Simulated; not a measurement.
**Geometry relaxation, with input and output: Rh (part 1 of 2)**

The run: geometry relaxation of Rh (slab, 6 atoms in the cell). Method and program: DFT, revPBE, plane waves, PAW, no spin polarisation.

The structure derives from an entry of the Crystallography Open Database. Figures and captions count atoms from 1; the log counts them from 0 in places.

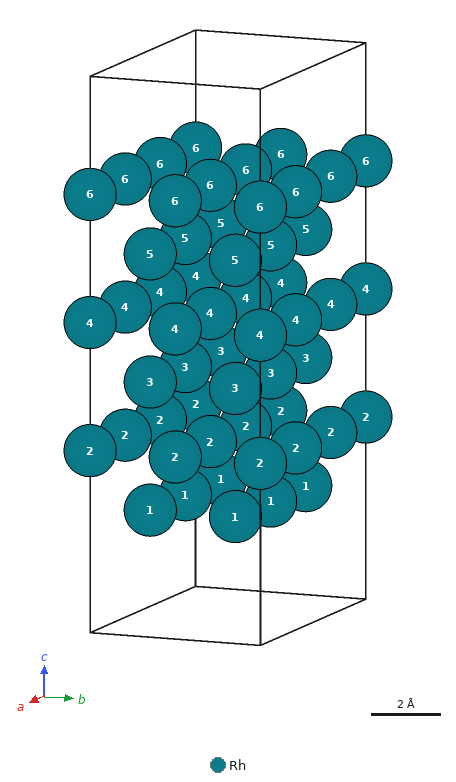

*The starting structure (spheres-only view of the 3 × 2 repeat of the cell, with the vacuum cut short, seen slightly off an axis; atoms are numbered from 1 in the order of the input). An atom can appear more than once, as a periodic image.*

**Input**
```yaml
crystal:
  lattice:
    - [2.6869369052, 0.0, 0.0]
    - [0.0, 2.6869369052, 0.0]
    - [0.0, 0.0, 24.4997565313]
  atoms:
    - { symbol: Rh, position: [0.5, 0.5, 0.3061254911] }
    - { symbol: Rh, position: [0.0, 0.0, 0.3836752947] }
    - { symbol: Rh, position: [0.5, 0.5, 0.4612250982] }
    - { symbol: Rh, position: [0.0, 0.0, 0.5387749018] }
    - { symbol: Rh, position: [0.5, 0.5, 0.6163247053] }
    - { symbol: Rh, position: [0.0, 0.0, 0.6938745089] }
kpoints:
  mp_grid: { grid: [13, 13, 1] }
hamiltonian:
  xc: revpbe
scf:
  occupations: { method: gaussian, width: 0.1 }
output:
  forces: true
  eigenvalues: true
relax:
  adjacent_minimum: "off"
  f_tol: 0.02
  max_steps: 60
  max_displacement: 0.3
efield:
  axis: 3
  dipole_correction: true
  ramp_width: 0.04
```

Hardware: 2 threads of Intel Xeon @ 2.50GHz (Skylake/Cascade Lake), 32 GiB of memory available, shared host.

Launch command:
```bash
dft run input.yaml --threads 2 --pin off --max-ram 5120MiB --backend cpu --events-out ev --progress --plain --runs-dir out
```

**Log**
```
Engine: dft, x86_64-unknown-linux-gnu
Pseudopotentials: kind: paw
Pseudopotential: Rh, paw, valence charge 17, recommended cutoff 420 eV (normal), Rh.paw
Functional definition: revPBE
  parameter kappa = 1.245
  parameter beta = 0.06672455060314922
  exchange = pbe_x(kappa = kappa, mu = beta*pi^2/3)
  correlation = pbe_c(beta = beta)
Crystal: 6 atoms, lattice volume = 176.879 Å³
Basis set: ecut = 420 eV, 3501 PW (Γ), exchange–correlation on 36×36×360 points (8 copies of the dense FFT grid, shifted against one another)
Bands: 62, of which v1, the nominal top of the filled ones, is band 51 counted from 1 (50 counted from 0)
Symmetry: 8 space group operations
k-points: 28 of 169
Non-local potential: Rh, projectors of the file, l = 0: 3, l = 1: 2, l = 2: 2, l = 3: 1
PAW form: soft (Blöchl's): semilocal exchange-correlation on the pseudo side does not see the compensation charge
PAW frozen core: Rh, regenerated for the run's functional, and the local potential with it (the file was generated under x = pbe(κ = 0.804, μ = 0.2195149727645171), c = pbe(β = 0.06672455060314922))
PAW one-centre angular grid: Rh, 590 points (default); XC on 64 Gauss nodes
Initial density: superposition of atomic densities (neutral atoms: chi_scale 0, normalization atom), corrected by the library's trained network
Initial wavefunctions: pseudopotential atomic-orbital guess
Functional: x = revpbe(κ = 1.245, μ = 0.2195149727645171), c = pbe(β = 0.06672455060314922)
SCF iter   1: F=—  HF=-38447.262908 eV  |F-HF|=—  |Δ(HF+E_count)|=         —  Δρ=6.26e-3  dr2=2.43e-1  ethr=1.77e-3  p=0.000 e·Å  D=3.02e-13 V/Å  ΔV_dip=-0.00 eV  dr2_dipole=3.45e-6  V_vac-E_F(+/−)=4.69/4.69 eV  ⟨swp⟩=7.8  Hψ=7816  notcnv=0  defer=11
efield: sawtooth ramp at fractional position 0.9800 (placed from the atoms, in the widest stretch of the axis that holds none; the zero of the levels goes with the place), width 0.0400; the density the first Hamiltonian is built on has a dipole p = 0.000 e·Å; the dipole correction subtracts the counter field D = 3.02e-13 V/Å, which shifts the + side's vacuum level by -0.00 eV against the − side's; the planar-averaged density in the ramp window peaks in size at 2.9e-5 e/Å³
preconditioner: auto → LDOS  [metal: Δε(μ)=0.008 eV  Ē_g=5.782 eV  σ=0.100 eV  W_gap=0.05  n_scr=46 (ndim 8)  ℏωp=20.5 eV  f_vac=0.483  D(μ)=8.79/eV (n_scr^D=82)  β→1.0]
SCF iter   2: F=—  HF=-38447.264089 eV  |F-HF|=—  |Δ(HF+E_count)|=   1.18e-3  Δρ=4.07e-3  dr2=2.47e-2  ethr=2.39e-4  p=-0.000 e·Å  D=-1.81e-5 V/Å  ΔV_dip=0.00 eV  dr2_dipole=4.07e-5  V_vac-E_F(+/−)=4.89/4.89 eV  ⟨swp⟩=2.7  Hψ=2854  notcnv=0  defer=83
SCF iter   3: F=—  HF=-38447.259198 eV  |F-HF|=—  |Δ(HF+E_count)|=   4.89e-3  Δρ=1.18e-3  dr2=5.32e-3  ethr=2.42e-5  p=0.000 e·Å  D=9.90e-7 V/Å  ΔV_dip=-0.00 eV  dr2_dipole=9.19e-8  V_vac-E_F(+/−)=4.87/4.87 eV  ⟨swp⟩=3.0  Hψ=3769  notcnv=0  defer=83
SCF iter   4: F=—  HF=-38447.258020 eV  |F-HF|=—  |Δ(HF+E_count)|=   1.18e-3  Δρ=3.06e-4  dr2=3.28e-4  ethr=5.21e-6  p=-0.000 e·Å  D=-1.14e-5 V/Å  ΔV_dip=0.00 eV  dr2_dipole=8.90e-7  V_vac-E_F(+/−)=4.89/4.89 eV  ⟨swp⟩=2.1  Hψ=2345  notcnv=0  defer=83
SCF iter   5: F=—  HF=-38447.258042 eV  |F-HF|=—  |Δ(HF+E_count)|=   2.17e-5  Δρ=7.33e-5  dr2=3.94e-5  ethr=3.21e-7  p=-0.000 e·Å  D=-2.80e-6 V/Å  ΔV_dip=0.00 eV  dr2_dipole=2.78e-9  V_vac-E_F(+/−)=4.90/4.90 eV  ⟨swp⟩=2.3  Hψ=2812  notcnv=0  defer=83
SCF iter   6: F=-38447.258047 eV  HF=-38447.258048 eV  |F-HF|=1.87e-6  |Δ(HF+E_count)|=   6.93e-6  Δρ=3.52e-5  dr2=5.04e-6  ethr=9.80e-9  p=-0.000 e·Å  D=-5.93e-6 V/Å  ΔV_dip=0.00 eV  dr2_dipole=2.42e-9  V_vac-E_F(+/−)=4.90/4.90 eV  ⟨swp⟩=13.4  Hψ=8185  notcnv=0
SCF 1 converged in 6 iterations: F = -38447.258047 eV  dr2 = 5.04e-6
  greatest PAW one-centre occupation: 1.000 electrons in one spin orbital (limit 2), on the Rh atom at site 3 (counted from 0), in its partial waves of l = 0
relax step   1: F+E_penalty+E_count = -38447.25804657 eV  Δ(F+E_penalty+E_count) = +0.000e0 eV  max|allowed force component| = 5.340e-1 eV/Å  Δτ_max = 0.0000 Å  (6 SCF iters, dr2 threshold 1.00e-5 eV, accepted)
Initial density: handed on by an earlier stage of this run
Initial wavefunctions: those handed on with the density
iter 1 solved again at ethr=8.58e-4 eV; its pass at ethr=3.10e-3 eV (dr2=8.75e-1 eV) is discarded
SCF iter   1: F=—  HF=-38447.318575 eV  |F-HF|=—  |Δ(HF+E_count)|=         —  Δρ=1.64e-2  dr2=8.66e-1  ethr=8.58e-4  p=-0.000 e·Å  D=-5.93e-6 V/Å  ΔV_dip=0.00 eV  dr2_dipole=5.40e-9  V_vac-E_F(+/−)=4.92/4.92 eV  ⟨swp⟩=1.1  Hψ=6622  notcnv=0  defer=78
efield: sawtooth ramp at fractional position 0.9800 (handed on by an earlier solve), width 0.0400; the density the first Hamiltonian is built on has a dipole p = -0.000 e·Å; the dipole correction subtracts the counter field D = -5.93e-6 V/Å, which shifts the + side's vacuum level by +0.00 eV against the − side's; the planar-averaged density in the ramp window peaks in size at 8.2e-6 e/Å³
preconditioner: auto → LDOS  [metal: Δε(μ)=0.019 eV  Ē_g=5.731 eV  σ=0.100 eV  W_gap=0.11  n_scr=46 (ndim 8)  ℏωp=20.5 eV  f_vac=0.476  D(μ)=8.82/eV (n_scr^D=82)  β→1.0]
SCF iter   2: F=—  HF=-38447.301306 eV  |F-HF|=—  |Δ(HF+E_count)|=   1.73e-2  Δρ=7.32e-3  dr2=9.22e-2  ethr=8.49e-4  p=0.000 e·Å  D=4.73e-5 V/Å  ΔV_dip=-0.00 eV  dr2_dipole=3.28e-6  V_vac-E_F(+/−)=4.88/4.88 eV  ⟨swp⟩=2.5  Hψ=2657  notcnv=0  defer=78
SCF iter   3: F=—  HF=-38447.288461 eV  |F-HF|=—  |Δ(HF+E_count)|=   1.28e-2  Δρ=3.89e-3  dr2=2.87e-2  ethr=9.04e-5  p=-0.000 e·Å  D=-1.08e-4 V/Å  ΔV_dip=0.00 eV  dr2_dipole=1.76e-6  V_vac-E_F(+/−)=4.95/4.94 eV  ⟨swp⟩=2.7  Hψ=3268  notcnv=0  defer=78
SCF iter   4: F=—  HF=-38447.282437 eV  |F-HF|=—  |Δ(HF+E_count)|=   6.02e-3  Δρ=8.27e-4  dr2=9.72e-4  ethr=2.81e-5  p=0.000 e·Å  D=1.96e-5 V/Å  ΔV_dip=-0.00 eV  dr2_dipole=2.70e-6  V_vac-E_F(+/−)=4.93/4.93 eV  ⟨swp⟩=2.5  Hψ=2764  notcnv=0  defer=78
SCF iter   5: F=—  HF=-38447.281944 eV  |F-HF|=—  |Δ(HF+E_count)|=   4.92e-4  Δρ=2.27e-4  dr2=1.32e-4  ethr=9.53e-7  p=0.000 e·Å  D=3.17e-6 V/Å  ΔV_dip=-0.00 eV  dr2_dipole=7.73e-7  V_vac-E_F(+/−)=4.92/4.92 eV  ⟨swp⟩=2.4  Hψ=3123  notcnv=0  defer=94
SCF iter   6: F=—  HF=-38447.281965 eV  |F-HF|=—  |Δ(HF+E_count)|=   2.03e-5  Δρ=7.19e-5  dr2=1.90e-5  ethr=1.29e-7  p=-0.000 e·Å  D=-3.27e-6 V/Å  ΔV_dip=0.00 eV  dr2_dipole=1.04e-7  V_vac-E_F(+/−)=4.93/4.93 eV  ⟨swp⟩=2.0  Hψ=2478  notcnv=0  defer=94
SCF iter   7: F=-38447.281967 eV  HF=-38447.281967 eV  |F-HF|=2.38e-7  |Δ(HF+E_count)|=   2.47e-6  Δρ=2.40e-5  dr2=1.27e-6  ethr=1.75e-8  p=0.000 e·Å  D=2.10e-6 V/Å  ΔV_dip=-0.00 eV  dr2_dipole=7.19e-9  V_vac-E_F(+/−)=4.93/4.93 eV  ⟨swp⟩=12.6  Hψ=7951  notcnv=0
SCF 2 converged in 7 iterations: F = -38447.281967 eV  dr2 = 1.27e-6
  greatest PAW one-centre occupation: 1.000 electrons in one spin orbital (limit 2), on the Rh atom at site 1 (counted from 0), in its partial waves of l = 0
relax step   2: F+E_penalty+E_count = -38447.28196744 eV  Δ(F+E_penalty+E_count) = -2.392e-2 eV  max|allowed force component| = 2.303e-1 eV/Å  Δτ_max = 0.1174 Å  (7 SCF iters, dr2 threshold 1.78e-5 eV, accepted)
SCF iter   1: F=—  HF=-38447.304206 eV  |F-HF|=—  |Δ(HF+E_count)|=         —  Δρ=7.29e-3  dr2=2.12e-1  ethr=1.63e-3  p=0.000 e·Å  D=2.10e-6 V/Å  ΔV_dip=-0.00 eV  dr2_dipole=4.79e-9  V_vac-E_F(+/−)=4.91/4.91 eV  ⟨swp⟩=4.0  Hψ=3652  notcnv=0  defer=91
efield: sawtooth ramp at fractional position 0.9800 (handed on by an earlier solve), width 0.0400; the density the first Hamiltonian is built on has a dipole p = 0.000 e·Å; the dipole correction subtracts the counter field D = 2.10e-6 V/Å, which shifts the + side's vacuum level by -0.00 eV against the − side's; the planar-averaged density in the ramp window peaks in size at 1.4e-5 e/Å³
preconditioner: auto → LDOS  [metal: Δε(μ)=0.028 eV  Ē_g=5.769 eV  σ=0.100 eV  W_gap=0.15  n_scr=46 (ndim 8)  ℏωp=20.5 eV  f_vac=0.479  D(μ)=8.90/eV (n_scr^D=82)  β→1.0]
SCF iter   2: F=—  HF=-38447.299716 eV  |F-HF|=—  |Δ(HF+E_count)|=   4.49e-3  Δρ=3.44e-3  dr2=1.92e-2  ethr=2.08e-4  p=-0.000 e·Å  D=-8.01e-5 V/Å  ΔV_dip=0.00 eV  dr2_dipole=1.65e-8  V_vac-E_F(+/−)=4.94/4.94 eV  ⟨swp⟩=2.2  Hψ=2752  notcnv=0  defer=91
SCF iter   3: F=—  HF=-38447.296865 eV  |F-HF|=—  |Δ(HF+E_count)|=   2.85e-3  Δρ=1.86e-3  dr2=6.40e-3  ethr=1.88e-5  p=0.000 e·Å  D=1.18e-4 V/Å  ΔV_dip=-0.00 eV  dr2_dipole=1.48e-7  V_vac-E_F(+/−)=4.91/4.91 eV  ⟨swp⟩=3.2  Hψ=3706  notcnv=0  defer=91
SCF iter   4: F=—  HF=-38447.295528 eV  |F-HF|=—  |Δ(HF+E_count)|=   1.34e-3  Δρ=3.37e-4  dr2=1.67e-4  ethr=6.27e-6  p=-0.000 e·Å  D=-1.36e-5 V/Å  ΔV_dip=0.00 eV  dr2_dipole=1.46e-7  V_vac-E_F(+/−)=4.92/4.92 eV  ⟨swp⟩=2.2  Hψ=2541  notcnv=0  defer=91
SCF iter   5: F=—  HF=-38447.295143 eV  |F-HF|=—  |Δ(HF+E_count)|=   3.85e-4  Δρ=9.61e-5  dr2=2.71e-5  ethr=1.64e-7  p=0.000 e·Å  D=1.92e-6 V/Å  ΔV_dip=-0.00 eV  dr2_dipole=6.48e-8  V_vac-E_F(+/−)=4.92/4.92 eV  ⟨swp⟩=2.3  Hψ=2803  notcnv=0  defer=91
SCF iter   6: F=—  HF=-38447.295150 eV  |F-HF|=—  |Δ(HF+E_count)|=   6.28e-6  Δρ=3.36e-5  dr2=5.67e-6  ethr=2.66e-8  p=0.000 e·Å  D=2.79e-6 V/Å  ΔV_dip=-0.00 eV  dr2_dipole=8.59e-9  V_vac-E_F(+/−)=4.92/4.92 eV  ⟨swp⟩=2.0  Hψ=2389  notcnv=0  defer=91
SCF iter   7: F=-38447.295151 eV  HF=-38447.295151 eV  |F-HF|=2.35e-7  |Δ(HF+E_count)|=   1.07e-6  Δρ=1.16e-5  dr2=2.83e-7  ethr=3.25e-9  p=-0.000 e·Å  D=-3.90e-7 V/Å  ΔV_dip=0.00 eV  dr2_dipole=6.28e-10  V_vac-E_F(+/−)=4.92/4.92 eV  ⟨swp⟩=13.0  Hψ=7869  notcnv=0
SCF 3 converged in 7 iterations: F = -38447.295151 eV  dr2 = 2.83e-7
  greatest PAW one-centre occupation: 1.000 electrons in one spin orbital (limit 2), on the Rh atom at site 4 (counted from 0), in its partial waves of l = 0
relax step   3: F+E_penalty+E_count = -38447.29515089 eV  Δ(F+E_penalty+E_count) = -1.318e-2 eV  max|allowed force component| = 1.899e-2 eV/Å  Δτ_max = 0.0480 Å  (7 SCF iters, dr2 threshold 3.32e-6 eV, accepted)
iter 1 solved again at ethr=2.60e-10 eV; its pass at ethr=3.10e-3 eV (dr2=2.65e-7 eV) is discarded
SCF iter   1: F=—  HF=-38447.295518 eV  |F-HF|=—  |Δ(HF+E_count)|=         —  Δρ=1.17e-5  dr2=2.65e-7  ethr=2.60e-10  p=-0.000 e·Å  D=-3.90e-7 V/Å  ΔV_dip=0.00 eV  dr2_dipole=6.26e-10  V_vac-E_F(+/−)=4.92/4.92 eV  ⟨swp⟩=1.0  Hψ=4256  notcnv=0
efield: sawtooth ramp at fractional position 0.9800 (handed on by an earlier solve), width 0.0400; the density the first Hamiltonian is built on has a dipole p = -0.000 e·Å; the dipole correction subtracts the counter field D = -3.90e-7 V/Å, which shifts the + side's vacuum level by +0.00 eV against the − side's; the planar-averaged density in the ramp window peaks in size at 9.9e-6 e/Å³
preconditioner: auto → LDOS  [metal: Δε(μ)=0.024 eV  Ē_g=5.768 eV  σ=0.100 eV  W_gap=0.14  n_scr=46 (ndim 8)  ℏωp=20.5 eV  f_vac=0.479  D(μ)=8.86/eV (n_scr^D=82)  β→1.0]
SCF iter   2: F=—  HF=-38447.295151 eV  |F-HF|=—  |Δ(HF+E_count)|=   3.67e-4  Δρ=6.36e-6  dr2=1.08e-7  ethr=2.60e-10  p=0.000 e·Å  D=6.90e-7 V/Å  ΔV_dip=-0.00 eV  dr2_dipole=3.38e-10  V_vac-E_F(+/−)=4.92/4.92 eV  ⟨swp⟩=2.6  Hψ=3094  notcnv=0
SCF iter   3: F=-38447.295151 eV  HF=-38447.295151 eV  |F-HF|=3.02e-8  |Δ(HF+E_count)|=   3.17e-9  Δρ=3.83e-6  dr2=6.01e-8  ethr=9.80e-11  p=-0.000 e·Å  D=-4.02e-7 V/Å  ΔV_dip=0.00 eV  dr2_dipole=1.44e-10  V_vac-E_F(+/−)=4.92/4.92 eV  ⟨swp⟩=7.9  Hψ=7057  notcnv=0
SCF 4 converged in 3 iterations: F = -38447.295151 eV  dr2 = 6.01e-8
relax step   4: F+E_penalty+E_count = -38447.29515104 eV  Δ(F+E_penalty+E_count) = -1.543e-7 eV  max|allowed force component| = 1.906e-2 eV/Å  Δτ_max = 0.0000 Å  (3 SCF iters, accepted)
```

Timing: the run behind this (6 atoms in its input) took 49 s of wall time on 2 threads of Intel Xeon Platinum 8259CL (Skylake/Cascade Lake). The machine was shared, and the program was a development build.
